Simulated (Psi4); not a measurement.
# revPBE/aug-cc-pVDZ run of C2H2O (ethenone)

What is the vertical electron affinity of C2H2O (ethenone) at revPBE/aug-cc-pVDZ? 

The results are computed with Psi4 1.11.

3 further runs of the same task are left out: 2 that didn't finish, 1 set aside as unsound or not needed.

**What was measured.**

NIST CCCBDB quotes, for the gas: dipole moment 1.42 D.

The runs below are set against these values where they give the same quantity.

### Step 1. The structure to begin with

C2H2O: 5 atoms, total charge 0, spin state singlet. As SMILES, `C=C=O`. The coordinates come from a PBE0-D4/def2-TZVP relaxation.

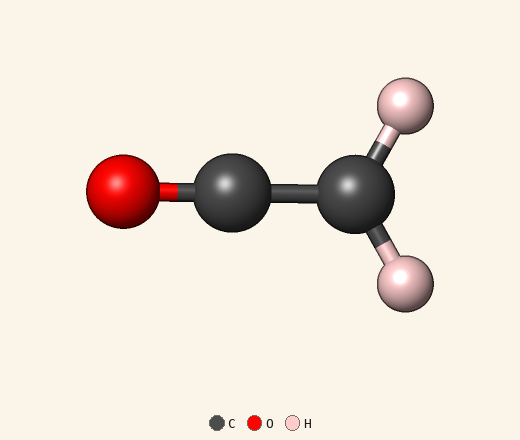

The structure, seen from a chosen angle (carbon dark grey, oxygen red, hydrogen pink).

### Step 2. Energy and gradient at revPBE/aug-cc-pVDZ

The input, input.json:

```json
{
 "schema_name": "qcschema_input",
 "schema_version": 1,
 "molecule": {
  "schema_name": "qcschema_molecule",
  "schema_version": 2,
  "symbols": ["C", "C", "O", "H", "H"],
  "geometry": [-0.68370291, 0.52723359, -0.51154886, 1.01157039, -0.81220429, 0.68502572, 2.51144602, -1.99744051, 1.7436503, -2.27541923, -0.41063749, -1.37779932, -0.46959694, 2.55377588, -0.6175625],
  "molecular_charge": 0,
  "molecular_multiplicity": 1,
  "fix_symmetry": "c1",
  "fix_com": true,
  "fix_orientation": true
 },
 "driver": "gradient",
 "model": {
  "method": "revpbe",
  "basis": "aug-cc-pVDZ"
 },
 "keywords": {
  "reference": "rks",
  "puream": true,
  "e_convergence": 1e-09,
  "d_convergence": 1e-08,
  "scf_type": "pk",
  "dft_radial_points": 99,
  "dft_spherical_points": 590,
  "scf_properties": ["DIPOLE", "MULLIKEN_CHARGES", "QUADRUPOLE"]
 }
}
```

Run with:

```bash
psi4 --qcschema input.json -n 1 --memory 1600MB
```

stdout:

```text
Psi4 1.11 release

gradient() will perform analytic gradient computation.

   => Loading Basis Set <=

    Name: AUG-CC-PVDZ
    Role: ORBITAL
    Keyword: BASIS

         ---------------------------------------------------------
                                   SCF
                              RKS Reference
                        1 Threads,   1525 MiB Core
         ---------------------------------------------------------

  ==> Geometry <==

    Molecular point group: c1
    Full point group: C1

    Geometry (in Bohr), charge = 0, multiplicity = 1:

       Center              X                  Y                   Z               Mass
    ------------   -----------------  -----------------  -----------------  -----------------
         C           -0.683702910000     0.527233590000    -0.511548860000    12.000000000000
         C            1.011570390000    -0.812204290000     0.685025720000    12.000000000000
         O            2.511446020000    -1.997440510000     1.743650300000    15.994914619570
         H           -2.275419230000    -0.410637490000    -1.377799320000     1.007825032230
         H           -0.469596940000     2.553775880000    -0.617562500000     1.007825032230

  Running in c1 symmetry.

  Rotational constants: A =      9.42146  B =      0.23211  C =      0.22657 [cm^-1]
  Rotational constants: A = 282448.23347  B =   6958.63149  C =   6792.27641 [MHz]
  Nuclear repulsion =   58.789494032139807

  Charge       = 0
  Multiplicity = 1
  Electrons    = 22
  Nalpha       = 11
  Nbeta        = 11

  ==> Algorithm <==

  SCF Algorithm Type is PK.
  DIIS enabled.
  MOM disabled.
  Fractional occupation disabled.
  Guess Type is SAD.
  Energy threshold   = 1.00e-09
  Density threshold  = 1.00e-08
  Integral threshold = 1.00e-12

  ==> Primary Basis <==

  Basis Set: AUG-CC-PVDZ
    Blend: AUG-CC-PVDZ
    Number of shells: 37
    Number of basis functions: 87
    Number of Cartesian functions: 93
    Spherical Harmonics?: true
    Max angular momentum: 2

  ==> DFT Potential <==

   => LibXC <=

    Version 7.1.2

   => Composite Functional: REVPBE <=

    revPBE GGA Exchange-Correlation Functional

    Deriv               =              1
    GGA                 =           TRUE
    Meta                =          FALSE

    Exchange Hybrid     =          FALSE
    MP2 Hybrid          =          FALSE

   => Exchange Functionals <=

    1.0000   XC_GGA_X_PBE_R

   => Correlation Functionals <=

    1.0000     XC_GGA_C_PBE

   => LibXC Density Thresholds  <==

    XC_GGA_C_PBE:  1.00E-12
    XC_GGA_X_PBE_R:  1.00E-15

   => Molecular Quadrature <=

    Radial Scheme          =       TREUTLER
    Pruning Scheme         =           NONE
    Nuclear Scheme         =       TREUTLER

    Blocking Scheme        =         OCTREE
    BS radius alpha        =              1
    Pruning alpha          =              1
    Radial Points          =             99
    Spherical Points       =            590
    Total Points           =         283118
    Total Blocks           =           2103
    Max Points             =            256
    Max Functions          =             87
    Weights Tolerance      =       1.00E-15

  ==> Integral Setup <==

  Using in-core PK algorithm.
   Calculation information:
      Number of atoms:                   5
      Number of AO shells:              37
      Number of primitives:             89
      Number of atomic orbitals:        93
      Number of basis functions:        87

      Integral cutoff                 1.00e-12
      Number of threads:                 1

  Performing in-core PK
  Using 14657412 doubles for integral storage.
  We computed 247391 shell quartets total.
  Whereas there are 247456 unique shell quartets.

  ==> DiskJK: Disk-Based J/K Matrices <==

    J tasked:                  Yes
    K tasked:                   No
    wK tasked:                  No
    Memory [MiB]:              458
    Schwarz Cutoff:          1E-12

  Cached 100.0% of DFT collocation blocks in 0.670 [GiB].

  Minimum eigenvalue in the overlap matrix is 8.1243016302E-05.
  Reciprocal condition number of the overlap matrix is 1.0268890150E-05.
    Using symmetric orthogonalization.

  ==> Pre-Iterations <==

  SCF Guess: Superposition of Atomic Densities via on-the-fly atomic UHF (no occupation information).

   -------------------------
    Irrep   Nso     Nmo
   -------------------------
     A         87      87
   -------------------------
    Total      87      87
   -------------------------

  ==> Iterations <==

                        Total Energy        Delta E     RMS |[F,P]|

   @RKS iter SAD:  -152.08181143874819   -1.52082e+02   0.00000e+00
   @RKS iter   1:  -152.26295868947906   -1.81147e-01   9.01663e-03 ADIIS/DIIS
   @RKS iter   2:  -151.95134257869353    3.11616e-01   1.11656e-02 ADIIS/DIIS
   @RKS iter   3:  -152.53183142409716   -5.80489e-01   3.85827e-03 ADIIS/DIIS
   @RKS iter   4:  -152.57390511401908   -4.20737e-02   1.96201e-03 ADIIS/DIIS
   @RKS iter   5:  -152.58342136440331   -9.51625e-03   7.19841e-04 ADIIS/DIIS
   @RKS iter   6:  -152.58531330520742   -1.89194e-03   9.09959e-05 DIIS
   @RKS iter   7:  -152.58535145188588   -3.81467e-05   9.74525e-06 DIIS
   @RKS iter   8:  -152.58535177279924   -3.20913e-07   2.96922e-06 DIIS
   @RKS iter   9:  -152.58535180754021   -3.47410e-08   1.65615e-07 DIIS
   @RKS iter  10:  -152.58535180767186   -1.31649e-10   2.11349e-08 DIIS
   @RKS iter  11:  -152.58535180767345   -1.59162e-12   1.97961e-09 DIIS
  Energy and wave function converged.

  ==> Post-Iterations <==

   Electrons on quadrature grid:
      Ntotal   =   22.0000002793 ; deviation = 2.793e-07

    Orbital Energies [Eh]
    ---------------------

    Doubly Occupied:

       1A    -18.849827     2A    -10.024409     3A     -9.916155
       4A     -1.040807     5A     -0.711933     6A     -0.487645
       7A     -0.443951     8A     -0.438169     9A     -0.404634
      10A     -0.368375    11A     -0.213402

    Virtual:

      12A     -0.074421    13A     -0.022011    14A      0.014138
      15A      0.014145    16A      0.017828    17A      0.050015
      18A      0.065828    19A      0.071620    20A      0.086798
      21A      0.087681    22A      0.112421    23A      0.120820
      24A      0.142981    25A      0.195378    26A      0.199815
      27A      0.200167    28A      0.204496    29A      0.213324
      30A      0.254031    31A      0.307397    32A      0.326885
      33A      0.349153    34A      0.351911    35A      0.356680
      36A      0.356918    37A      0.420582    38A      0.445593
      39A      0.452460    40A      0.462823    41A      0.501643
      42A      0.517796    43A      0.542007    44A      0.548230
      45A      0.555757    46A      0.577507    47A      0.650065
      48A      0.678878    49A      0.796862    50A      0.827552
      51A      0.857904    52A      0.903563    53A      0.914120
      54A      0.926904    55A      0.955696    56A      0.979470
      57A      1.026344    58A      1.148671    59A      1.176798
      60A      1.267070    61A      1.304996    62A      1.307691
      63A      1.342624    64A      1.361813    65A      1.386333
      66A      1.514029    67A      1.517745    68A      1.632091
      69A      1.657459    70A      1.674603    71A      1.718399
      72A      1.782707    73A      1.962909    74A      1.987206
      75A      2.112717    76A      2.146556    77A      2.239822
      78A      2.343436    79A      2.474913    80A      2.700134
      81A      2.706387    82A      3.116700    83A      3.157349
      84A      3.161516    85A      3.300843    86A      3.416919
      87A      3.680890

    Final Occupation by Irrep:
              A
    DOCC [    11 ]
    NA   [    11 ]
    NB   [    11 ]

  @RKS Final Energy:  -152.58535180767345

   => Energetics <=

    Nuclear Repulsion Energy =             58.7894940321398067
    One-Electron Energy =                -322.4591803551079465
    Two-Electron Energy =                 131.1614150634785574
    DFT Exchange-Correlation Energy =     -20.0770805481838970
    Empirical Dispersion Energy =           0.0000000000000000
    VV10 Nonlocal Energy =                  0.0000000000000000
    Total Energy =                       -152.5853518076734474

Computation Completed

Properties will be evaluated at   0.000000,   0.000000,   0.000000 [a0]

Properties computed using the SCF density matrix

 Multipole Moments:

 ------------------------------------------------------------------------------------
     Multipole            Electronic (a.u.)      Nuclear  (a.u.)        Total (a.u.)
 ------------------------------------------------------------------------------------

 L = 1.  Multiply by 2.5417464519 to convert [e a0] to [Debye]
 Dipole X            :        -19.6776689           19.3137569           -0.3639120
 Dipole Y            :         15.8337802          -15.5462099            0.2875704
 Dipole Z            :        -13.2515344           12.9947017           -0.2568327
 Magnitude           :                                                    0.5301808

 L = 2.  Multiply by 1.3450342976 to convert [e a0^2] to [Debye ang]
 Quadrupole XX       :        -78.5879913           64.8012888          -13.7867025
 Quadrupole XY       :         48.8769983          -47.4890228            1.3879755
 Quadrupole XZ       :        -44.6164225           44.7139405            0.0975179
 Quadrupole YY       :        -56.7303814           44.2344495          -12.4959318
 Quadrupole YZ       :         34.4742662          -33.8305615            0.6437047
 Quadrupole ZZ       :        -45.1884247           30.9879002          -14.2005245
 Traceless XX        :        -18.4190588           18.1267426           -0.2923162
 Traceless YY        :          3.4385511           -2.4400966            0.9984545
 Traceless ZZ        :         14.9805077          -15.6866460           -0.7061382

 ------------------------------------------------------------------------------------
  Mulliken Charges: (a.u.)
   Center  Symbol    Alpha    Beta     Spin     Total
       1     C     2.69881  2.69881  0.00000  0.60239
       2     C     2.81625  2.81625  0.00000  0.36750
       3     O     4.15386  4.15386  0.00000 -0.30773
       4     H     0.66558  0.66558  0.00000 -0.33117
       5     H     0.66550  0.66550  0.00000 -0.33099

   Total alpha = 11.00000, Total beta = 11.00000, Total charge = -0.00000

	total time  =         19 seconds =       0.32 minutes

         ------------------------------------------------------------
                                   SCF GRAD
         ------------------------------------------------------------

  ==> Geometry <==

    Molecular point group: c1
    Full point group: C1

    Geometry (in Bohr), charge = 0, multiplicity = 1:

       Center              X                  Y                   Z               Mass
    ------------   -----------------  -----------------  -----------------  -----------------
         C           -0.683702910000     0.527233590000    -0.511548860000    12.000000000000
         C            1.011570390000    -0.812204290000     0.685025720000    12.000000000000
         O            2.511446020000    -1.997440510000     1.743650300000    15.994914619570
         H           -2.275419230000    -0.410637490000    -1.377799320000     1.007825032230
         H           -0.469596940000     2.553775880000    -0.617562500000     1.007825032230

  Nuclear repulsion =   58.789494032139807

  ==> Basis Set <==

  Basis Set: AUG-CC-PVDZ
    Blend: AUG-CC-PVDZ
    Number of shells: 37
    Number of basis functions: 87
    Number of Cartesian functions: 93
    Spherical Harmonics?: true
    Max angular momentum: 2

  ==> DirectJKGrad: Integral-Direct SCF Gradients <==

    Gradient:                    1
    J tasked:                  Yes
    K tasked:                   No
    wK tasked:                  No
    Integrals threads:           1
    Schwarz Cutoff:          1E-12

  ==> DFT Potential <==

   => LibXC <=

    Version 7.1.2

   => Composite Functional: REVPBE <=

    revPBE GGA Exchange-Correlation Functional

    Deriv               =              1
    GGA                 =           TRUE
    Meta                =          FALSE

    Exchange Hybrid     =          FALSE
    MP2 Hybrid          =          FALSE

   => Exchange Functionals <=

    1.0000   XC_GGA_X_PBE_R

   => Correlation Functionals <=

    1.0000     XC_GGA_C_PBE

   => LibXC Density Thresholds  <==

    XC_GGA_C_PBE:  1.00E-12
    XC_GGA_X_PBE_R:  1.00E-15

   => Molecular Quadrature <=

    Radial Scheme          =       TREUTLER
    Pruning Scheme         =           NONE
    Nuclear Scheme         =       TREUTLER

    Blocking Scheme        =         OCTREE
    BS radius alpha        =              1
    Pruning alpha          =              1
    Radial Points          =             99
    Spherical Points       =            590
    Total Points           =         283118
    Total Blocks           =           2103
    Max Points             =            256
    Max Functions          =             87
    Weights Tolerance      =       1.00E-15

  -Total Gradient:
     Atom            X                  Y                   Z
    ------   -----------------  -----------------  -----------------
       1        0.011351410437    -0.009019268484     0.008016749812
       2        0.016109644205    -0.012714890799     0.011370149918
       3       -0.035439159570     0.027998042447    -0.025013518447
       4        0.008191363749     0.003755631064     0.004583723471
       5       -0.000213384733    -0.010019413455     0.001042806418

	total time  =          6 seconds =       0.10 minutes

    Psi4 run time: 0:00:25.84
```

The result, in JSON:

```text
{
 "driver": "gradient",
 "model": {
  "method": "revpbe",
  "basis": "aug-cc-pVDZ"
 },
 "success": true,
 "return_result": [0.011351410437403888, -0.009019268484187468, 0.008016749811710782, 0.016109644204522044, -0.012714890798896872, 0.01137014991820029, -0.03543915957023436, 0.02799804244667098, -0.02501351844716665, 0.008191363748506375, 0.0037556310642889584, 0.0045837234714431185, -0.00021338473283779268, -0.010019413454864678, 0.0010428064177808814],
 "properties": {
  "calcinfo_nbasis": 87,
  "calcinfo_nmo": 87,
  "calcinfo_nalpha": 11,
  "calcinfo_nbeta": 11,
  "calcinfo_natom": 5,
  "nuclear_repulsion_energy": 58.78949403213981,
  "return_energy": -152.58535180767345,
  "return_gradient": [0.011351410437403888, -0.009019268484187468, 0.008016749811710782, 0.016109644204522044, -0.012714890798896872, 0.01137014991820029, -0.03543915957023436, 0.02799804244667098, -0.02501351844716665, 0.008191363748506375, 0.0037556310642889584, 0.0045837234714431185, -0.00021338473283779268, -0.010019413454864678, 0.0010428064177808814],
  "scf_one_electron_energy": -322.45918035510795,
  "scf_two_electron_energy": 131.16141506347856,
  "scf_xc_energy": -20.077080548183897,
  "scf_dipole_moment": [-0.36391203145848294, 0.287570359905736, -0.25683267418572875],
  "scf_total_energy": -152.58535180767345,
  "scf_total_gradient": [0.011351410437403888, -0.009019268484187468, 0.008016749811710782, 0.016109644204522044, -0.012714890798896872, 0.01137014991820029, -0.03543915957023436, 0.02799804244667098, -0.02501351844716665, 0.008191363748506375, 0.0037556310642889584, 0.0045837234714431185, -0.00021338473283779268, -0.010019413454864678, 0.0010428064177808814],
  "scf_iterations": 11
 }
}
```

It took 29 s on 1 thread of AMD EPYC 7R43 (Zen 3), shared host; peak memory 1 GiB.

[end of part 1 of 2]
